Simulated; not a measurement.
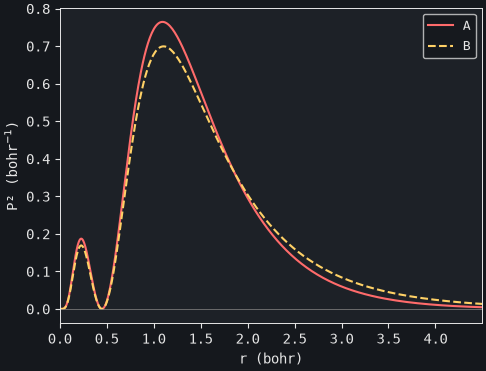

Two charge states of palladium were computed: Pd in [Kr] 4d10; Pd⁺ in [Kr] 4d9 (4d3/2: 4, 4d5/2: 5). Method: Dirac Kohn-Sham, PBE, spin-unpolarised, spherical densities, point nucleus; computed with the in-house radial solver.

The plot shows P² of the 4d5/2 orbital in both runs (large components where relativistic).

**Assign A and B.**

A is Pd⁺ in [Kr] 4d9 (4d3/2: 4, 4d5/2: 5) (⟨r⟩ = 1.47 bohr, eigenvalue −14.4 eV); B is Pd in [Kr] 4d10 (⟨r⟩ = 1.61 bohr, eigenvalue −3.88 eV). Fewer electrons screen less, so the orbital shrinks.

Time and hardware: of two timed runs behind this, the shorter took 0.16 s of wall time and the longer 0.18 s, on one thread (processor not recorded).
